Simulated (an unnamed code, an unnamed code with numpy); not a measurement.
# BAs: the band gap under zero-point and thermal motion, part 3 of 3

Wanted: the zero-point renormalisation and temperature dependence of the gap of BAs.

unnamed code; DFT LDA, scalar-relativistic, plane waves, PAW.

So far, gap on the ground-state mesh (eV): step 2 (run at the given cell) 1.13; step 3 (curvature at the band edges) 1.13; step 6 (frozen phonon, amplitude 0.15743 amu½ Å) 0.747; step 9 (phonons, k-mesh 10×10×10, q mesh 2×2×2) 1.13; step 17 (another volume, V/V0 0.985) 1.12.

**19. Phonons, k-mesh 12×12×12, q mesh 3×3×3 (run 2) (continued)**

LO-TO term included. Phonon branches along the path, in cm⁻¹:

| point | branch 1 | branch 2 | branch 3 | branch 4 | branch 5 | branch 6 |
| --- | --- | --- | --- | --- | --- | --- |
| Γ | 0 | 0 | 0 | 691 | 691 | 694 |
| X | 190 | 190 | 315 | 616 | 616 | 726 |
| U | 187 | 243 | 287 | 621 | 630 | 712 |
| jump to K | 187 | 243 | 287 | 621 | 630 | 712 |
| Γ | 0 | 0 | 0 | 691 | 691 | 694 |
| L | 139 | 139 | 306 | 662 | 662 | 699 |
| W | 213 | 250 | 270 | 616 | 634 | 706 |
| X | 190 | 190 | 315 | 616 | 616 | 726 |

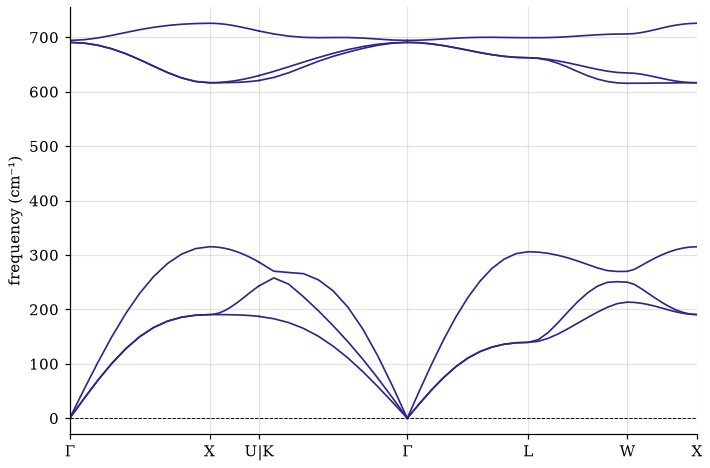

Phonon branches along the path.

The highest branch reaches 726 cm⁻¹ on this path, at X. No branch goes imaginary on this path.

**20. Another volume, V/V0 1.015**

The cell differs from the one that the last finished run ended in (a 3.361 → 3.395 Å, b 3.361 → 3.395 Å, c 3.361 → 3.395 Å).

Contents of input.yaml:

```yaml
crystal:
  lattice:
    - [0.0, 2.4003832802, 2.4003832802]
    - [2.4003832802, 0.0, 2.4003832802]
    - [2.4003832802, 2.4003832802, 0.0]
  atoms:
    - { symbol: B, position: [0.0, 0.0, 0.0] }
    - { symbol: As, position: [0.75, 0.75, 0.75] }
kpoints:
  mp_grid: { grid: [12, 12, 12] }
hamiltonian:
  xc: lda
scf:
  occupations: { method: fixed }
output:
  forces: true
  stress: true
  eigenvalues: true
```

Run with:

```
$ dft run input.yaml --threads 8 --pin off --max-ram 16384MiB --backend cpu --events-out ev --progress --plain --runs-dir out
```

It took 0.8 s on 8 threads of Intel Xeon at 2.70GHz, shared host; peak memory 0.37 GiB; 3.2 s of CPU time.

This step gave:

```
free energy                         : -4923.5071 eV
pressure                            : -5.813 GPa
energy per atom                     : -2461.7535 eV
volume per atom                     : 13.83 Å³
gap on the ground-state mesh        : 1.149 eV
direct gap on the ground-state mesh : 3.234 eV
```

For the gap on the ground-state mesh, step 17 gave 1.12 eV; this run, with V/V0 1.015, gives 1.15 eV.

**21. Band edges at this volume, V/V0 1.015**

input.yaml, the sections that differ from step 20:

```yaml
scf:
  occupations: { method: gaussian, width: 0.01 }
  n_extra_bands: 8
output:
  eigenvalues: true
  eigenstates: { kpoints: [[0.0, 0.0, 0.0], [0.0, 0.400289041, 0.400289041]] }
checkpoint:
  read: start.run
  write: ck
  compress: false
  write_wavefunctions: false
  write_every: 100000
# crystal, kpoints, hamiltonian: as in step 20
```

Elapsed: 1.1 s, on 8 threads; peak memory 0.39 GiB; 4.6 s of CPU time.

**22. Phonons, k-mesh 12×12×12, q mesh 3×3×3 (run 3)**

input.yaml, the sections that differ from step 21:

```yaml
scf:
  occupations: { method: fixed }
output:
  eigenvalues: true
phonons:
  method: dfpt
  qmesh: [3, 3, 3]
  temperatures: { t_max: 1000, t_step: 50 }
  qpath:
    path:
      - [[0.0, 0.0, 0.0], [-0.5, -0.5, 0.0], [-0.375, -0.375, 0.25]]
      - [[-0.375, 0.0, 0.375], [0.0, 0.0, 0.0], [0.0, 0.0, 0.5], [-0.5, -0.25, 0.25], [-0.5, -0.5, 0.0]]
    npoints: 10
# crystal, kpoints, hamiltonian: as in step 21
# checkpoint: removed
```

Elapsed: 49 s, on 8 threads; peak memory 1.2 GiB.

**23. Thermal expansion and the gap**

Mode Grüneisen parameters and the bulk modulus give the expansion, and the volume potential turns it into a shift of the gap.

This step: DFT LDA, scalar-relativistic, plane waves, PAW (unnamed code with numpy post-processing).

This step gave:

* bulk modulus: 130.9 GPa
* mean Grüneisen: 0.924
* volume deformation potential of the gap: 0.866 eV

Modes matched by rank; isotropic. Lattice part, by row:

```
T (K)  dV/V from the static cell (%)  volume expansion (1e-6/K)  gap shift (meV)
    0                            0.8                          -              6.9
  100                           0.81                       3.12                7
  200                          0.867                       8.45              7.5
  300                          0.976                         13              8.5
  400                          1.122                       15.9              9.7
  600                          1.471                       18.6             12.7
  800                          1.857                       19.8             16.1
```

**24. Summary of results**

```
zero-point shift from zone-centre modes alone : -52 meV
gap shift at 0 K, 2×2×2 cells (16 atoms)      : -79 meV ± 3
gap shift at 0 K, 3×3×3 cells (54 atoms)      : -92 meV ± 3
gap shift at 300 K, 3×3×3 cells (54 atoms)    : -103 meV ± 5
gap shift at 600 K, 3×3×3 cells (54 atoms)    : -147 meV ± 8
shift by zero-point expansion                 : 7 meV
further shift by expansion from 0 to 300 K    : 2 meV
```

In words: Zero-point motion shifts the gap of BAs by about -92 meV in a supercell of 54 atoms. From 0 to 600 K the vibrations narrow the gap by 55 meV at fixed cell. The zero-point shift moves from -79 to -92 meV between the smallest and the largest supercell, so size matters more than the noise. The method is adiabatic and samples the harmonic distribution with a few configurations. The expansion comes from force constants on a 3×3×3 mesh. Among zone-centre modes the one at 680 cm⁻¹ moves the gap most. Zone-centre modes alone weigh one wavevector as if it stood for the whole zone. Spin–orbit coupling is left out, which can shift and split bands of the heavier elements. The cell is held at the given size, where this functional leaves a pressure of -3.9 GPa; gaps, masses and elastic constants belong to that cell.

Comparison with the measured values:

| quantity | measured | LDA | LDA, the unnamed code with numpy |
| --- | --- | --- | --- |
| band gap (least gap) (eV) | 1.82 | 1.13 (-0.69 eV) | - |
| bulk modulus (GPa) | 148 | - | 131 (-11.6 %) |

Measured values from arxiv:1911.11281 (2019).

How well it matches: The band gap is off by -0.69 eV: a clear miss. Local and semilocal functionals usually give gaps below the measured ones. An optical gap can lie under the band gap by the exciton's binding. Zero-point and thermal motion shift the measured gap. The bulk modulus is off by -11.6 %: fair agreement. The grades are ours: good and fair within 5 and 12 % for the bulk modulus. For bulk modulus the calculation has a static lattice, without zero-point motion or thermal motion. No cell relaxation is part of this session.

[Launcher and loader lines and one remark on files are left out of these logs.]

[Logs are printed without paths, hosts, clocks, repeated set-up lines and the standing remarks that a program may print on its own settings, such as how far it seeks lower states.]

[Hosts, paths, dates, database ids (printed as entryN), source tags and the programs' standing remarks are cut or masked in the printed files.]
